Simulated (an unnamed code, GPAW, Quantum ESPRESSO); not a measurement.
# Bands by layer and vacuum level of the (111) face of bcc Li (12-atom slab), part 5 of 6

Wanted: the bands by layer, the work function or ionisation potential, and valence spectra of the (111) face of bcc Li (12-atom slab).

unnamed code, Quantum ESPRESSO 7.5 and GPAW 26.7.0; DFT, PBE, plane-wave PAW, default files, scalar-relativistic (the session's first sound run).

So far, work function, upper face (eV): step 3 (relaxation, PBE) 2.93; step 4 (layer-resolved bands, DOS and potential, PBE) 2.91; step 6 (Quantum ESPRESSO: planar potential) 2.91.

**8. Quantum ESPRESSO: bands**

Level of this step: DFT, PBE, plane waves, ultrasoft GBRV pseudopotentials, scalar-relativistic (Quantum ESPRESSO).

The bands are solved at chosen points on the fixed potential, and their plane-wave coefficients give each state's share by layer.

bands.in reads:

```
&control
  calculation = 'bands'
  prefix = 'pes'
  outdir = './tmp'
  pseudo_dir = './pp'
  verbosity = 'high'
/
&system
  ibrav = 0
  nat = 12
  ntyp = 1
  ecutwfc = 40.0
  ecutrho = 200.0
  occupations = 'smearing'
  nbnd = 35
  smearing = 'fd'
  degauss = 0.00367
/
&electrons
  conv_thr = 7.2e-08
  mixing_beta = 0.3
  electron_maxstep = 120
  mixing_mode = 'local-TF'
  diago_full_acc = .true.
/
ATOMIC_SPECIES
Li 6.9400 li_pbe_v1.4.uspp.F.UPF
CELL_PARAMETERS angstrom
 4.962899654 0.000000000 0.000000000
 2.481449827 4.297997177 0.000000000
 0.000000000 0.000000000 24.143524148
ATOMIC_POSITIONS crystal
Li 0.000000000 -0.000000000 0.727202591
Li 0.333333333 0.333333333 0.680702906
Li 0.666666667 0.666666667 0.649966900
Li -0.000000000 0.000000000 0.605477121
Li 0.333333333 0.333333333 0.562939091
Li 0.666666667 0.666666667 0.520979697
Li 0.000000000 0.000000000 0.479020303
Li 0.333333333 0.333333333 0.437060909
Li 0.666666667 0.666666667 0.394522879
Li 0.000000000 -0.000000000 0.350033100
Li 0.333333333 0.333333333 0.319297094
Li 0.666666667 0.666666667 0.272797409
K_POINTS crystal
38
 -0.33333333 0.33333333 0.00000000 1
 -0.37500000 0.31250000 0.00000000 1
 -0.41666667 0.29166667 0.00000000 1
 -0.45833333 0.27083333 0.00000000 1
 0.50000000 0.25000000 0.00000000 1
 0.45833333 0.22916667 0.00000000 1
 ! [... 30 more points ...]
 -0.37500000 0.25000000 0.00000000 1
 -0.35416667 0.29166667 0.00000000 1
```

Command:

```bash
OMP_NUM_THREADS=1 mpirun -n 4 pw.x -nk 4 -in bands.in > bands.out
```

Log:

```text
[banner, memory and clock lines left out]
Program PWSCF v.7.5 starts

          URL

     Atomic positions and unit cell read from directory:
     ./tmp/pes.save/

     Message from routine setup:
     using ibrav=0 with symmetry is DISCOURAGED, use correct ibrav instead

     G-vector sticks info

     bravais-lattice index     =            0
     lattice parameter (alat)  =       9.3785  a.u.
     unit-cell volume          =    3475.3527 (a.u.)^3
     number of atoms/cell      =           12
     number of atomic types    =            1
     number of electrons       =        36.00
     number of Kohn-Sham states=           35
     kinetic-energy cutoff     =      40.0000  Ry
     charge density cutoff     =     200.0000  Ry
     Exchange-correlation=  SLA  PW   PBX  PBC
                           (   1   4   3   4   0   0   0)

     celldm(1)=   9.378521  celldm(2)=   0.000000  celldm(3)=   0.000000
     celldm(4)=   0.000000  celldm(5)=   0.000000  celldm(6)=   0.000000

     crystal axes: (cart. coord. in units of alat)
               a(1) = (   1.000000   0.000000   0.000000 )
               a(2) = (   0.500000   0.866025   0.000000 )
               a(3) = (   0.000000   0.000000   4.864802 )

     reciprocal axes: (cart. coord. in units 2 pi/alat)
               b(1) = (  1.000000 -0.577350  0.000000 )
               b(2) = (  0.000000  1.154701  0.000000 )
               b(3) = (  0.000000  0.000000  0.205558 )

     PseudoPot. # 1 for Li read from file:
     ./pp/li_pbe_v1.4.uspp.F.UPF
     Pseudo is Ultrasoft, Zval =  3.0
     Generated by new atomic code, or converted to UPF format
     Using radial grid of  751 points,  5 beta functions with:
                l(1) =   0
                l(2) =   0
                l(3) =   0
                l(4) =   1
                l(5) =   1
     Q(r) pseudized with 10 coefficients,  rinner =    1.150   1.150   1.150

     atomic species   valence    mass     pseudopotential
     Li                3.00     6.94000     Li( 1.00)

     12 Sym. Ops., with inversion, found ( 6 have fractional translation)

                                    s                        frac. trans.

      isym =  1     identity

 cryst.   s( 1) = (     1          0          0      )
                  (     0          1          0      )
                  (     0          0          1      )

 cart.    s( 1) = (  1.0000000  0.0000000  0.0000000 )
                  (  0.0000000  1.0000000  0.0000000 )
                  (  0.0000000  0.0000000  1.0000000 )

      isym =  2     180 deg rotation - cart. axis [1,0,0]

 cryst.   s( 2) = (     1          0          0      )    f =(  0.3333333 )
                  (     1         -1          0      )       (  0.3333333 )
                  (     0          0         -1      )       (  0.0000000 )

 cart.    s( 2) = (  1.0000000  0.0000000  0.0000000 )    f =(  0.5000000 )
                  (  0.0000000 -1.0000000  0.0000000 )       (  0.2886751 )
                  (  0.0000000  0.0000000 -1.0000000 )       (  0.0000000 )

      isym =  3     120 deg rotation - cryst. axis [0,0,1]

 cryst.   s( 3) = (    -1          1          0      )
                  (    -1          0          0      )
                  (     0          0          1      )

 cart.    s( 3) = ( -0.5000000 -0.8660254  0.0000000 )
                  (  0.8660254 -0.5000000  0.0000000 )
                  (  0.0000000  0.0000000  1.0000000 )

      isym =  4     120 deg rotation - cryst. axis [0,0,-1]

 cryst.   s( 4) = (     0         -1          0      )
                  (     1         -1          0      )
                  (     0          0          1      )

 cart.    s( 4) = ( -0.5000000  0.8660254  0.0000000 )
                  ( -0.8660254 -0.5000000  0.0000000 )
                  (  0.0000000  0.0000000  1.0000000 )

      isym =  5     180 deg rotation - cryst. axis [0,1,0]

 cryst.   s( 5) = (     0         -1          0      )    f =(  0.3333333 )
                  (    -1          0          0      )       (  0.3333333 )
                  (     0          0         -1      )       (  0.0000000 )

 cart.    s( 5) = ( -0.5000000 -0.8660254  0.0000000 )    f =(  0.5000000 )
                  ( -0.8660254  0.5000000  0.0000000 )       (  0.2886751 )
                  (  0.0000000  0.0000000 -1.0000000 )       (  0.0000000 )

      isym =  6     180 deg rotation - cryst. axis [1,1,0]

 cryst.   s( 6) = (    -1          1          0      )    f =(  0.3333333 )
                  (     0          1          0      )       (  0.3333333 )
                  (     0          0         -1      )       (  0.0000000 )

 cart.    s( 6) = ( -0.5000000  0.8660254  0.0000000 )    f =(  0.5000000 )
                  (  0.8660254  0.5000000  0.0000000 )       (  0.2886751 )
                  (  0.0000000  0.0000000 -1.0000000 )       (  0.0000000 )

      isym =  7     inversion

 cryst.   s( 7) = (    -1          0          0      )    f =(  0.3333333 )
                  (     0         -1          0      )       (  0.3333333 )
                  (     0          0         -1      )       (  0.0000000 )

 cart.    s( 7) = ( -1.0000000  0.0000000  0.0000000 )    f =(  0.5000000 )
                  (  0.0000000 -1.0000000  0.0000000 )       (  0.2886751 )
                  (  0.0000000  0.0000000 -1.0000000 )       (  0.0000000 )

      isym =  8     inv. 180 deg rotation - cart. axis [1,0,0]

 cryst.   s( 8) = (    -1          0          0      )
                  (    -1          1          0      )
                  (     0          0          1      )

 cart.    s( 8) = ( -1.0000000  0.0000000  0.0000000 )
                  (  0.0000000  1.0000000  0.0000000 )
                  (  0.0000000  0.0000000  1.0000000 )

      isym =  9     inv. 120 deg rotation - cryst. axis [0,0,1]

 cryst.   s( 9) = (     1         -1          0      )    f =(  0.3333333 )
                  (     1          0          0      )       (  0.3333333 )
                  (     0          0         -1      )       (  0.0000000 )

 cart.    s( 9) = (  0.5000000  0.8660254  0.0000000 )    f =(  0.5000000 )
                  ( -0.8660254  0.5000000  0.0000000 )       (  0.2886751 )
                  (  0.0000000  0.0000000 -1.0000000 )       (  0.0000000 )

      isym = 10     inv. 120 deg rotation - cryst. axis [0,0,-1]

 cryst.   s(10) = (     0          1          0      )    f =(  0.3333333 )
                  (    -1          1          0      )       (  0.3333333 )
                  (     0          0         -1      )       (  0.0000000 )

 cart.    s(10) = (  0.5000000 -0.8660254  0.0000000 )    f =(  0.5000000 )
                  (  0.8660254  0.5000000  0.0000000 )       (  0.2886751 )
[...]
k(   34) = (  -0.4375000   0.1250000   0.0000000), wk =   0.0526316
        k(   35) = (  -0.4166667   0.1666667   0.0000000), wk =   0.0526316
        k(   36) = (  -0.3958333   0.2083333   0.0000000), wk =   0.0526316
        k(   37) = (  -0.3750000   0.2500000   0.0000000), wk =   0.0526316
        k(   38) = (  -0.3541667   0.2916667   0.0000000), wk =   0.0526316

     Dense  grid:   165769 G-vectors     FFT dimensions: (  45,  45, 216)

     Smooth grid:   118737 G-vectors     FFT dimensions: (  45,  45, 192)

     The potential is recalculated from file :
     ./tmp/pes.save/charge-density

     negative rho (up, down):  7.598E-07 0.000E+00
     Starting wfcs are   60 randomized atomic wfcs

     Band Structure Calculation
     Davidson diagonalization with overlap

     Computing kpt #:     1  of    10 on this pool

     Computing kpt #:     2  of    10 on this pool

     Computing kpt #:     3  of    10 on this pool

     Computing kpt #:     4  of    10 on this pool

     Computing kpt #:     5  of    10 on this pool

     Computing kpt #:     6  of    10 on this pool

     Computing kpt #:     7  of    10 on this pool

     Computing kpt #:     8  of    10 on this pool

     Computing kpt #:     9  of    10 on this pool

     Computing kpt #:    10  of    10 on this pool

     ethr =  2.00E-10,  avg # of iterations = 71.7

     End of band structure calculation

          k =-0.3333 0.5774 0.0000 ( 14826 PWs)   bands (ev):

   -48.5967 -48.5967 -47.8413 -47.8413 -47.6075 -47.6075 -47.5984 -47.5953
   -47.5853 -47.5853 -47.4761 -47.4761  -2.2914  -2.2896  -2.2896  -1.8880
    -1.8880  -1.8731  -1.1197  -1.1197  -1.0823  -0.2614  -0.2614   0.0694
     0.4354   1.3935   1.3935   2.7204   2.7204   3.1833   3.6525   3.6525
     3.7415   4.3979   4.5947

          k =-0.3750 0.5774 0.0000 ( 14848 PWs)   bands (ev):

   -48.5967 -48.5967 -47.8413 -47.8413 -47.6075 -47.6075 -47.5984 -47.5953
   -47.5856 -47.5849 -47.4761 -47.4761  -2.5296  -2.1817  -2.1596  -2.0992
    -1.7656  -1.7458  -1.3419  -0.9972  -0.9596  -0.4247  -0.1567   0.1313
     0.4282   1.3755   1.4273   2.6306   2.8185   3.2249   3.4006   3.8065
     3.8560   4.2415   4.3510

          k =-0.4167 0.5774 0.0000 ( 14874 PWs)   bands (ev):

   -48.5967 -48.5967 -47.8413 -47.8413 -47.6075 -47.6075 -47.5985 -47.5953
   -47.5860 -47.5845 -47.4761 -47.4761  -2.7571  -2.3580  -2.0133  -2.0037
    -1.6758  -1.5984  -1.5135  -0.8738  -0.8116  -0.6113  -0.0926   0.2468
     0.4357   1.4057   1.4368   2.5662   2.9439   3.1538   3.3174   3.9353
     3.9653   3.9830   4.1482

          k =-0.4583 0.5774 0.0000 ( 14845 PWs)   bands (ev):

   -48.5967 -48.5967 -47.8413 -47.8413 -47.6075 -47.6075 -47.5986 -47.5953
   -47.5863 -47.5840 -47.4761 -47.4760  -2.9708  -2.5693  -1.8583  -1.8441
    -1.8114  -1.4362  -1.4236  -0.8840  -0.6525  -0.6507  -0.1075   0.3750
     0.5108   1.4164   1.4738   2.5651   2.9148   3.1116   3.4330   3.7239
     3.7625   4.1223   4.2099

          k = 0.5000 0.0000 0.0000 ( 14825 PWs)   bands (ev):

[...]
3.5911   4.0431   4.0829

          k = 0.4583 0.0000 0.0000 ( 14821 PWs)   bands (ev):

[...]
3.7126   3.8277   3.8710

          k = 0.4167-0.0000 0.0000 ( 14839 PWs)   bands (ev):

[...]
3.6661   3.7538   3.8048

          k = 0.3750 0.0000 0.0000 ( 14857 PWs)   bands (ev):

[...]
3.4697   3.7142   3.8180

          k = 0.3333 0.0000 0.0000 ( 14861 PWs)   bands (ev):

[...]
3.2811   3.5617   3.6920

          k = 0.2917-0.0000 0.0000 ( 14877 PWs)   bands (ev):

[...]
3.4007   3.4713   3.5768

          k = 0.2500 0.0000 0.0000 ( 14891 PWs)   bands (ev):

[...]
3.2379   3.5760   3.6281

          k = 0.2083 0.0000 0.0000 ( 14911 PWs)   bands (ev):

[...]
3.0708   3.6646   3.7021

          k = 0.1667-0.0000 0.0000 ( 14919 PWs)   bands (ev):

[...]
2.9658   3.5910   3.6609

          k = 0.1250 0.0000 0.0000 ( 14905 PWs)   bands (ev):

[...]
3.1478   3.5197   3.5673

          k = 0.0833 0.0000 0.0000 ( 14897 PWs)   bands (ev):

[...]
3.2015   3.4180   3.5800

          k = 0.0417-0.0000 0.0000 ( 14879 PWs)   bands (ev):

[...]
3.0492   3.3102   3.6130

          k = 0.0000 0.0000 0.0000 ( 14875 PWs)   bands (ev):

[...]
k = 0.0357-0.0206 0.0000 ( 14867 PWs)   bands (ev):

[...]
k = 0.0714-0.0412 0.0000 ( 14911 PWs)   bands (ev):

[...]
k = 0.1071-0.0619 0.0000 ( 14899 PWs)   bands (ev):

[...]
k = 0.1429-0.0825 0.0000 ( 14917 PWs)   bands (ev):

[...]
k = 0.1786-0.1031 0.0000 ( 14890 PWs)   bands (ev):

[...]
k = 0.2143-0.1237 0.0000 ( 14886 PWs)   bands (ev):

[...]
k = 0.2500-0.1443 0.0000 ( 14870 PWs)   bands (ev):

[...]
k = 0.2857-0.1650 0.0000 ( 14878 PWs)   bands (ev):

[...]
k = 0.3214-0.1856 0.0000 ( 14834 PWs)   bands (ev):

[...]
k = 0.3571-0.2062 0.0000 ( 14814 PWs)   bands (ev):

[...]
k = 0.3929-0.2268 0.0000 ( 14826 PWs)   bands (ev):

[...]
k = 0.4286-0.2474 0.0000 ( 14824 PWs)   bands (ev):

[...]
k = 0.4643-0.2681 0.0000 ( 14828 PWs)   bands (ev):

[...]
k = 0.5000-0.2887 0.0000 ( 14826 PWs)   bands (ev):

[...]
3.2547   3.6700   3.6779

          k =-0.4792 0.3248 0.0000 ( 14824 PWs)   bands (ev):

[...]
3.2522   3.6316   3.6987

          k =-0.4583 0.3608 0.0000 ( 14824 PWs)   bands (ev):

[...]
3.2053   3.5945   3.7775

          k =-0.4375 0.3969 0.0000 ( 14798 PWs)   bands (ev):

[...]
3.3212   3.6910   3.8739

          k =-0.4167 0.4330 0.0000 ( 14802 PWs)   bands (ev):

[...]
3.5164   3.8691   3.8866

          k =-0.3958 0.4691 0.0000 ( 14810 PWs)   bands (ev):

[...]
3.6888   3.7730   4.1151

          k =-0.3750 0.5052 0.0000 ( 14832 PWs)   bands (ev):

   -48.5967 -48.5967 -47.8413 -47.8413 -47.6075 -47.6075 -47.5985 -47.5953
   -47.5859 -47.5846 -47.4761 -47.4761  -2.5071  -2.5036  -2.1093  -2.0964
    -1.7685  -1.4293  -1.3197  -1.2713  -0.6186  -0.4529  -0.3009   0.3536
     0.3947   1.3248   1.5118   2.6703   2.7408   3.2784   3.4487   3.5004
     3.9835   4.0522   4.2818

          k =-0.3542 0.5413 0.0000 ( 14840 PWs)   bands (ev):

   -48.5967 -48.5967 -47.8413 -47.8413 -47.6075 -47.6075 -47.5984 -47.5953
   -47.5856 -47.5849 -47.4761 -47.4761  -2.4067  -2.4037  -2.0609  -1.9952
    -1.9785  -1.6378  -1.2260  -1.2158  -0.8572  -0.3711  -0.2358   0.1625
     0.4242   1.3527   1.4489   2.6660   2.7638   3.2361   3.5171   3.5722
     3.9786   4.2856   4.4341

     XML data file, pseudopotentials, collected wavefunctions

```

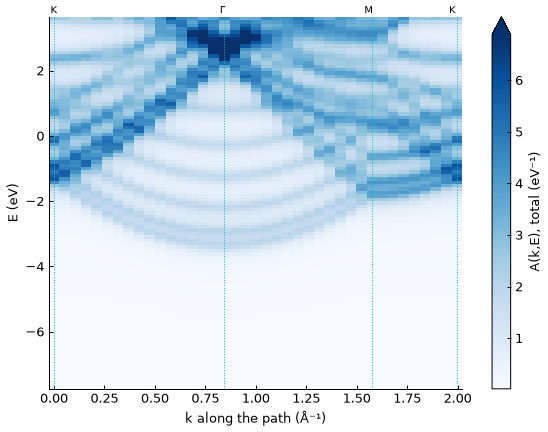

A(k,E), total over k along the path and E. Zero: Fermi level.

Peaks of A(k,E) at the labelled points: for each region the eleven nearest the zero at most, each over 6 % of that point's highest, and the highest may be left out; weight and spread sum the levels within three half widths or 0.3 eV, so near peaks share levels. Peaks of the spectral function, the first 40 of 64 rows:

| point | weight on | E (eV) | A (1/eV) | weight near the peak | rms spread of levels (eV) |
| --- | --- | --- | --- | --- | --- |
| K | total | -1.3 | 5.933 | 6 | 0.204 |
| K | total | -0.92 | 6.108 | 6 | 0.204 |
| K | total | -0.14 | 5.429 | 3 | 0.018 |
| K | total | 0.72 | 4.165 | 3 | 0.156 |
| K | total | 1.38 | 2.529 | 2 | 0.183 |
| K | total | 2.38 | 3.457 | 2 | 0 |
| K | top | -1.26 | 1.086 | 1.373 | 0.191 |
| K | top | -0.9 | 1.72 | 1.373 | 0.191 |
| K | top | -0.14 | 1.532 | 0.85 | 0.017 |
| K | top | 0.74 | 1.124 | 0.876 | 0.164 |
| K | top | 1.02 | 1.043 | 1.221 | 0.285 |
| K | top | 1.38 | 0.862 | 0.726 | 0.183 |
| K | top | 2.38 | 1.507 | 0.894 | 0 |
| K | middle | -1.3 | 2.949 | 2.298 | 0.18 |
| K | middle | -0.12 | 2.163 | 1.233 | 0.018 |
| K | middle | 0.72 | 1.572 | 0.989 | 0.118 |
| K | middle | 2.36 | 0.255 | 0.11 | 0 |
| Γ | total | -3.32 | 2.011 | 2 | 0.203 |
| Γ | total | -2.96 | 2.078 | 2 | 0.203 |
| Γ | total | -2.2 | 1.873 | 1 | 0 |
| Γ | total | -1.26 | 1.834 | 1 | 0 |
| Γ | total | -0.28 | 1.845 | 1 | 0 |
| Γ | total | 0.8 | 1.953 | 1 | 0 |
| Γ | total | 1.82 | 2.748 | 3 | 0.263 |
| Γ | total | 2.42 | 7.973 | 10 | 0.234 |
| Γ | total | 2.84 | 9.98 | 10 | 0.234 |
| Γ | top | -2.94 | 0.591 | 0.448 | 0.186 |
| Γ | top | -2.2 | 0.582 | 0.318 | 0 |
| Γ | top | -1.26 | 0.531 | 0.288 | 0 |
| Γ | top | -0.28 | 0.595 | 0.328 | 0 |
| Γ | top | 0.8 | 0.667 | 0.359 | 0 |
| Γ | top | 1.8 | 0.761 | 0.656 | 0.279 |
| Γ | top | 2.84 | 2.781 | 2.413 | 0.214 |
| Γ | middle | -3.34 | 1.028 | 0.785 | 0.176 |
| Γ | middle | -2.2 | 0.645 | 0.35 | 0 |
| Γ | middle | -1.26 | 0.609 | 0.336 | 0 |
| Γ | middle | -0.28 | 0.417 | 0.211 | 0 |
| Γ | middle | 0.82 | 0.52 | 0.256 | 0 |
| Γ | middle | 2.4 | 3.57 | 3.153 | 0.219 |
| M | total | -1.78 | 4.013 | 4 | 0.201 |

[end of part 5 of 6]

[Logs are printed without paths, hosts, clocks, repeated set-up lines and the standing remarks that a program may print on its own settings, such as how far it seeks lower states.]

[Hosts, paths, dates, database ids (printed as entryN), source tags and the programs' standing remarks are cut or masked in the printed files.]

[Maps of the electrostatic potential energy from the unnamed code leave out the sawtooth potential of an applied field or a dipole correction, so their vacuum need not be flat; work functions include it.]
